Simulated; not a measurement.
# Run report: BeGa7N8, single-point calculation (part 1 of 2)

The run: single-point calculation of BeGa7N8 (defect cell, 16 atoms in the cell). Method and program: DFT, PBE, plane waves, PAW, spin-polarised.

The structure derives from a Materials Project entry.

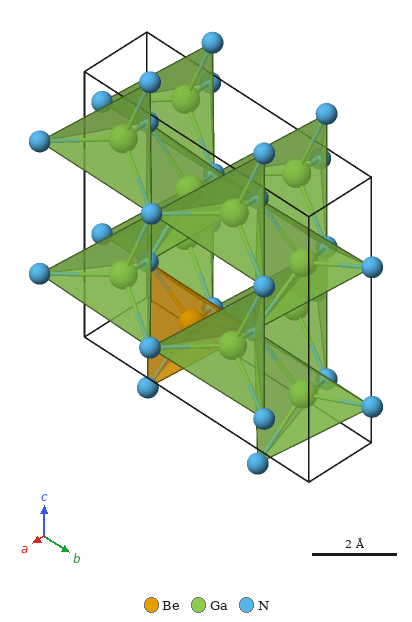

Fig. 1: The input geometry (polyhedral view of the cell of the calculation, seen slightly off an axis; polyhedra are completed across the faces of the cell).

The input:
```yaml
crystal:
  lattice:
    - [0.0, 0.0, -5.2431683762]
    - [3.2183708026, -5.5743817477, 0.0]
    - [-6.4367416052, 0.0, 0.0]
  atoms:
    - { symbol: Be, position: [0.4941414661, 0.3346538411, 0.1657784439], spin: 1.0 }
    - { symbol: Ga, position: [0.5023191534, 0.8360409211, 0.1685930679], spin: -2.0 }
    - { symbol: Ga, position: [0.5023243707, 0.3316883065, 0.6642466079], spin: 1.0 }
    - { symbol: Ga, position: [0.5023182224, 0.8360276369, 0.6642589406], spin: -2.0 }
    - { symbol: Ga, position: [-0.0015437344, 0.1723093101, 0.3279589434], spin: -2.0 }
    - { symbol: Ga, position: [-0.0015650936, 0.6591573506, 0.3279849869], spin: 1.0 }
    - { symbol: Ga, position: [-0.0015283856, 0.1722920756, 0.8411334121], spin: -4.0 }
    - { symbol: Ga, position: [0.0015295317, 0.6679053925, 0.8323675284], spin: 4.0 }
    - { symbol: "N", position: [0.1518263245, 0.3346007411, 0.1656764017], spin: -4.0 }
    - { symbol: "N", position: [0.123243592, 0.8350835286, 0.1666837686], spin: 4.0 }
    - { symbol: "N", position: [0.1232481009, 0.3335649712, 0.6651665384], spin: 1.0 }
    - { symbol: "N", position: [0.1232349398, 0.835063646, 0.6651815072], spin: 0.5 }
    - { symbol: "N", position: [0.619702317, 0.1765028828, 0.3237707484], spin: 4.0 }
    - { symbol: "N", position: [0.6196819673, 0.6507756174, 0.3237951166], spin: -1.0 }
    - { symbol: "N", position: [0.6196991522, 0.1764636014, 0.8494737421], spin: 1.0 }
    - { symbol: "N", position: [0.6246231729, 0.6679065062, 0.8323595055], spin: 4.0 }
  host:
    lattice:
      - [3.2183708026, 0.0, 0.0]
      - [-1.6091854013, 2.7871908738, 0.0]
      - [0.0, 0.0, 5.2431683762]
    atoms:
      - { symbol: Ga, position: [0.6666666667, 0.3333333333, 0.4991348587] }
      - { symbol: Ga, position: [0.3333333333, 0.6666666667, 0.9991348587] }
      - { symbol: "N", position: [0.6666666667, 0.3333333333, 0.8758651413] }
      - { symbol: "N", position: [0.3333333333, 0.6666666667, 0.3758651413] }
basis:
  ecutwfc: 420
  xc_grid: 2
kpoints:
  mp_grid: { grid: [3, 3, 3], shift: [0.0, 0.0, 0.0] }
hamiltonian:
  xc: pbe
scf:
  occupations: { method: gaussian, width: 0.05 }
output:
  forces: true
  eigenvalues: true
magnetization:
  spin_polarized: true
```

Hardware: 4 threads of Arm Neoverse N1, 80 GiB of memory available, shared host.

Launch command:
```bash
dft run input.yaml --threads 4 --pin off --max-ram 8192MiB --backend cpu --events-out ev --progress --plain --runs-dir out
```

What the program printed:
```
Engine: dft, aarch64-unknown-linux-gnu
Pseudopotentials: kind: paw
Pseudopotential: Be, paw, valence charge 2, recommended cutoff 420 eV (normal), Be.paw
Pseudopotential: Ga, paw, valence charge 13, recommended cutoff 420 eV (normal), Ga.paw
Pseudopotential: N, paw, valence charge 5, recommended cutoff 420 eV (normal), N.paw
Functional definition: PBE
  parameter kappa = 0.804
  parameter beta = 0.06672455060314922
  exchange = pbe_x(kappa = kappa, mu = beta*pi^2/3)
  correlation = pbe_c(beta = beta)
Crystal: 16 atoms, lattice volume = 188.129 Å³
Basis set: ecut = 420 eV, 3713 PW (Γ), exchange–correlation on 72×90×90 points (8 copies of the dense FFT grid, shifted against one another)
Bands: 102, of which v1, the nominal top of the filled ones, is band 67 counted from 1 (66 counted from 0)
Symmetry: 1 space group operations
Space group: P1 (ITA 1), of the structure as read, at distance tolerance 5.7e-5 Å
Magnetic group: BNS 1.1 (UNI 1), of the structure as read, at distance tolerance 5.7e-5 Å
k-points: 14 of 27 (time reversal used)
Non-local potential: Be, projectors of the file, l = 0: 2, l = 1: 2, l = 2: 1
Non-local potential: Ga, projectors of the file, l = 0: 2, l = 1: 2, l = 2: 3, l = 3: 1
Non-local potential: N, projectors of the file, l = 0: 2, l = 1: 2, l = 2: 1
PAW form: soft (Blöchl's): semilocal exchange-correlation on the pseudo side does not see the compensation charge
PAW one-centre angular grid: Be, 110 points (default); XC on 64 Gauss nodes
PAW one-centre angular grid: Ga, 590 points (default); XC on 64 Gauss nodes
PAW one-centre angular grid: N, 110 points (default); XC on 64 Gauss nodes
Initial density: superposition of atomic densities (chi_scale 0.1, normalization cell, long waves kept (reshape's long-wave potential 0.09 eV rms))
Starting moments: Σ|m| = 36.5 μB on 16 of 16 sites
Initial wavefunctions: pseudopotential atomic-orbital guess
Functional: x = pbe(κ = 0.804, μ = 0.2195149727645171), c = pbe(β = 0.06672455060314922)
SCF iter   1: F=—  HF=-29629.074406 eV  |F-HF|=—  |Δ(HF+E_count)|=         —  Δρ=2.66e-1 (↑2.66e-1 ↓2.61e-1)  dr2=1.39e1  dr2_m=1.17e2  M=1.000 μB ∫|m|=5.557 μB  β_m=0.30  ethr=3.10e-3  ⟨swp⟩=5.6  Hψ=10961  notcnv=0  defer=38
preconditioner: auto → Kerker (q_TF=auto, 2.575 Å⁻¹)  [metal: Δε(μ)=0.014 eV  Ē_g=19.307 eV  σ=0.050 eV  W_gap=0.15  n_scr=58 (ndim 8)  ℏωp=31.2 eV  f_vac=0.000  D(μ)=4.25/eV (n_scr^D=26)]
spin=Collinear: Kerker preconditioning applied to the charge; magnetization (m = ρ↑ − ρ↓) channel mixes plain (no charge-response kernel on spin).
SCF iter   2: F=—  HF=-29639.135355 eV  |F-HF|=—  |Δ(HF+E_count)|=    1.01e1  Δρ=1.90e-1 (↑1.90e-1 ↓1.87e-1)  dr2=5.76e0  dr2_m=5.96e1  M=0.973 μB ∫|m|=4.441 μB  β_m=0.30  ethr=3.10e-3  ⟨swp⟩=2.4  Hψ=4415  notcnv=0  defer=793
SCF iter   3: F=—  HF=-29644.313924 eV  |F-HF|=—  |Δ(HF+E_count)|=    5.18e0  Δρ=1.35e-1 (↑1.35e-1 ↓1.34e-1)  dr2=9.21e-1  dr2_m=3.09e1  M=0.704 μB ∫|m|=3.560 μB  β_m=0.30  ethr=3.10e-3  ⟨swp⟩=2.3  Hψ=4187  notcnv=0  defer=788
SCF iter   4: F=—  HF=-29647.609488 eV  |F-HF|=—  |Δ(HF+E_count)|=    3.30e0  Δρ=9.72e-2 (↑9.72e-2 ↓9.65e-2)  dr2=2.93e-1  dr2_m=1.61e1  M=0.742 μB ∫|m|=2.928 μB  β_m=0.30  ethr=6.93e-4  ⟨swp⟩=2.1  Hψ=3230  notcnv=0  defer=789
SCF iter   5: F=—  HF=-29649.456363 eV  |F-HF|=—  |Δ(HF+E_count)|=    1.85e0  Δρ=7.02e-2 (↑7.02e-2 ↓7.00e-2)  dr2=5.84e-2  dr2_m=8.45e0  M=0.665 μB ∫|m|=2.403 μB  β_m=0.30  ethr=2.20e-4  ⟨swp⟩=2.5  Hψ=4132  notcnv=0  defer=787
SCF iter   6: F=—  HF=-29650.497329 eV  |F-HF|=—  |Δ(HF+E_count)|=    1.04e0  Δρ=5.21e-2 (↑5.04e-2 ↓5.21e-2)  dr2=5.64e-2  dr2_m=4.52e0  M=0.510 μB ∫|m|=1.953 μB  β_m=0.30  ethr=4.39e-5  ⟨swp⟩=2.1  Hψ=4428  notcnv=0  defer=787
SCF iter   7: F=—  HF=-29651.087069 eV  |F-HF|=—  |Δ(HF+E_count)|=   5.90e-1  Δρ=3.85e-2 (↑3.71e-2 ↓3.85e-2)  dr2=5.46e-2  dr2_m=2.45e0  M=0.437 μB ∫|m|=1.606 μB  β_m=0.30  ethr=4.24e-5  ⟨swp⟩=2.0  Hψ=4056  notcnv=0  defer=791
Mixer restart at iter 7: flushing history
spin-set hold released at iteration 7 (site moments contracting): the magnetisation degrees of freedom join the quasi-Newton model from the next iteration; the mixer history was flushed
SCF iter   8: F=—  HF=-29651.430208 eV  |F-HF|=—  |Δ(HF+E_count)|=   3.43e-1  Δρ=2.86e-2 (↑2.75e-2 ↓2.86e-2)  dr2=4.42e-2  dr2_m=1.35e0  M=0.395 μB ∫|m|=1.332 μB  β_m=0.65  ethr=4.11e-5  ⟨swp⟩=2.1  Hψ=3534  notcnv=0  defer=789
SCF iter   9: F=—  HF=-29651.940400 eV  |F-HF|=—  |Δ(HF+E_count)|=   5.10e-1  Δρ=4.34e-3 (↑4.34e-3 ↓3.82e-3)  dr2=1.04e-2  dr2_m=2.62e-2  M=0.146 μB ∫|m|=0.379 μB  β_m=0.82  ethr=3.32e-5  ⟨swp⟩=2.9  Hψ=4839  notcnv=0  defer=789
SCF iter  10: F=—  HF=-29651.959892 eV  |F-HF|=—  |Δ(HF+E_count)|=   1.95e-2  Δρ=1.53e-3 (↑9.27e-4 ↓1.53e-3)  dr2=9.22e-3  dr2_m=1.67e-3  M=0.065 μB ∫|m|=0.130 μB  β_m=0.89  ethr=7.85e-6  ⟨swp⟩=2.1  Hψ=4428  notcnv=0  defer=788
SCF iter  11: F=—  HF=-29651.960731 eV  |F-HF|=—  |Δ(HF+E_count)|=   8.40e-4  Δρ=8.08e-4 (↑8.08e-4 ↓6.62e-4)  dr2=3.44e-3  dr2_m=1.11e-4  M=0.030 μB ∫|m|=0.048 μB  β_m=0.75  ethr=6.94e-6  ⟨swp⟩=1.9  Hψ=3373  notcnv=0  defer=788
SCF iter  12: F=—  HF=-29651.960187 eV  |F-HF|=—  |Δ(HF+E_count)|=   5.44e-4  Δρ=2.20e-4 (↑2.20e-4 ↓1.83e-4)  dr2=2.58e-4  dr2_m=3.95e-5  M=0.020 μB ∫|m|=0.030 μB  β_m=0.87  ethr=2.58e-6  ⟨swp⟩=2.0  Hψ=2794  notcnv=0  defer=788
SCF iter  13: F=—  HF=-29651.960235 eV  |F-HF|=—  |Δ(HF+E_count)|=   4.77e-5  Δρ=1.45e-4 (↑1.29e-4 ↓1.45e-4)  dr2=1.40e-4  dr2_m=7.49e-6  M=0.009 μB ∫|m|=0.012 μB  β_m=0.77  ethr=1.94e-7  ⟨swp⟩=2.0  Hψ=3760  notcnv=0  defer=788
SCF iter  14: F=—  HF=-29651.960218 eV  |F-HF|=—  |Δ(HF+E_count)|=   1.70e-5  Δρ=5.29e-5 (↑3.98e-5 ↓5.29e-5)  dr2=8.03e-6  dr2_m=1.87e-6  M=0.003 μB ∫|m|=0.005 μB  β_m=0.88  ethr=1.05e-7  ⟨swp⟩=2.2  Hψ=3672  notcnv=0  defer=788
SCF iter  15: F=—  HF=-29651.960014 eV  |F-HF|=—  |Δ(HF+E_count)|=   2.03e-4  Δρ=2.64e-5 (↑2.47e-5 ↓2.64e-5)  dr2=5.31e-6  dr2_m=2.28e-7  M=0.001 μB ∫|m|=0.002 μB  β_m=0.76  ethr=6.03e-9  ⟨swp⟩=2.0  Hψ=4398  notcnv=0  defer=788
SCF iter  16: F=—  HF=-29651.960014 eV  |F-HF|=—  |Δ(HF+E_count)|=   5.33e-7  Δρ=9.97e-6 (↑9.97e-6 ↓5.36e-6)  dr2=2.68e-7  dr2_m=4.42e-8  M=0.000 μB ∫|m|=0.001 μB  β_m=0.84  ethr=4.00e-9  ⟨swp⟩=2.0  Hψ=2704  notcnv=0  defer=788
SCF iter  17: F=—  HF=-29651.960014 eV  |F-HF|=—  |Δ(HF+E_count)|=   6.66e-8  Δρ=3.49e-6 (↑2.88e-6 ↓3.49e-6)  dr2=4.68e-8  dr2_m=9.78e-9  M=0.000 μB ∫|m|=0.000 μB  β_m=0.92  ethr=7.52e-11  ⟨swp⟩=9.2  Hψ=13560  notcnv=0
SCF iter  18: F=—  HF=-29651.960014 eV  |F-HF|=—  |Δ(HF+E_count)|=   2.74e-8  Δρ=1.79e-6 (↑1.79e-6 ↓1.54e-6)  dr2=2.27e-8  dr2_m=5.44e-10  M=0.000 μB ∫|m|=0.000 μB  β_m=0.81  ethr=3.52e-11  ⟨swp⟩=3.0  Hψ=6736  notcnv=0
SCF iter  19: F=—  HF=-29651.960014 eV  |F-HF|=—  |Δ(HF+E_count)|=   1.16e-9  Δρ=6.71e-7 (↑6.71e-7 ↓5.15e-7)  dr2=2.64e-9  dr2_m=2.01e-10  M=0.000 μB ∫|m|=0.000 μB  β_m=0.89  ethr=1.71e-11  ⟨swp⟩=3.0  Hψ=6598  notcnv=0
SCF iter  20: F=-29651.960014 eV  HF=-29651.960014 eV  |F-HF|=3.78e-10  |Δ(HF+E_count)|=  6.26e-10  Δρ=3.40e-7 (↑2.48e-7 ↓3.40e-7)  dr2=6.70e-10  dr2_m=3.73e-11  M=0.000 μB ∫|m|=0.000 μB  ethr=1.98e-12  ⟨swp⟩=3.0  Hψ=5392  notcnv=0
SCF 1 converged in 20 iterations: F = -29651.960014 eV  dr2 = 6.70e-10
  greatest PAW one-centre occupation: 0.995 electrons in one spin orbital (limit 2), on the Ga atom at site 5 (counted from 0), in its partial waves of l = 2
```

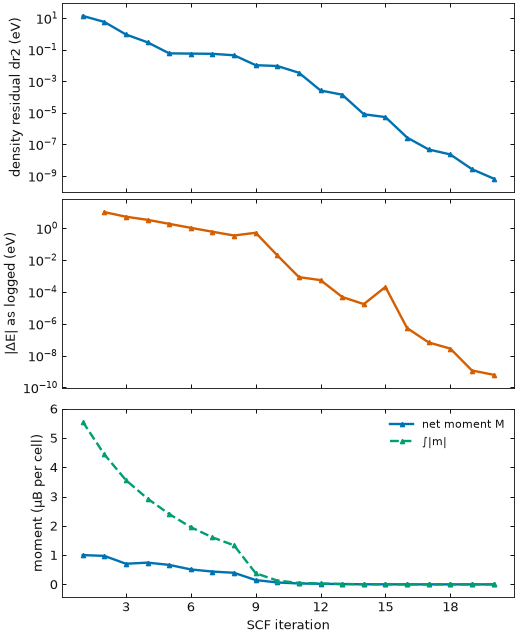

Fig. 2: Convergence of the self-consistent field: density residual dr2, size of the energy change and magnetic moment against the SCF iteration. The residual falls at every step. The net moment goes from 1.0 to 0.0 μB per cell, and ∫|m| falls to zero.

```
WARN: the starting moments were not kept: the SCF closed with an absolute magnetisation of 1.7e-5 μB, where they sum to 36.5 μB in size (16 sites). That is at most 0.1 of that sum. Measured as dr2_m measures the in/out step, that magnetisation stands 3.1e-11 eV from none, at or under the dr2_threshold of 1.0e-7 eV: it is no larger than a step whose dr2_m would equal this threshold. The system may hold no moment; this SCF shows only that its start led to no more than that. To try another start: raise the starting moments (crystal.atoms[].spin, magnetization.per_species, magnetization.initial_magnetization, or on a non-collinear deck that types none of these the spinor_matrix: blocks that start its atoms; where the total moment is fixed, keep their sum and leave initial_magnetization as it is; typed ones take the place of any that the run laid by itself, positive ones on a crystal's lanthanoids without a Hubbard term where scf.initial_density.shell_occupations: [] is typed) or, if the notice of its spin-set hold's release reads "site moments contracting" or "site moments show no strong build", lengthen the hold (scf.mixing.spin_hold: { on: { confirm: 4 } }). Each may lead to a state that holds a moment. A second SCF, from the converged charge density, with the starting moments and any scf.initial_density.shell_occupations laid on it anew, would have followed, and was not run: the deck does not ask for one (magnetization.retry_lost_moments is false, the default). To let it run, set magnetization.retry_lost_moments: true and run the deck again, where that key's refused combinations let it; where memory then withholds it, that run's warning says so.
SCF converged after 20 iterations
Magnetization: 0.0000 μB (66.5000 up, 66.5000 down)
Absolute magnetization: 0.0000 μB (∫|ρ↑−ρ↓|, with the PAW one-centre terms)
Spin contamination: 0.0000 ħ² per cell (⟨S²⟩ above its minimum at these occupations)
```

The run behind this (16 atoms in its input) took 49 s (wall time) on 4 threads of Arm Neoverse N1. The machine was shared, and the program was a development build.
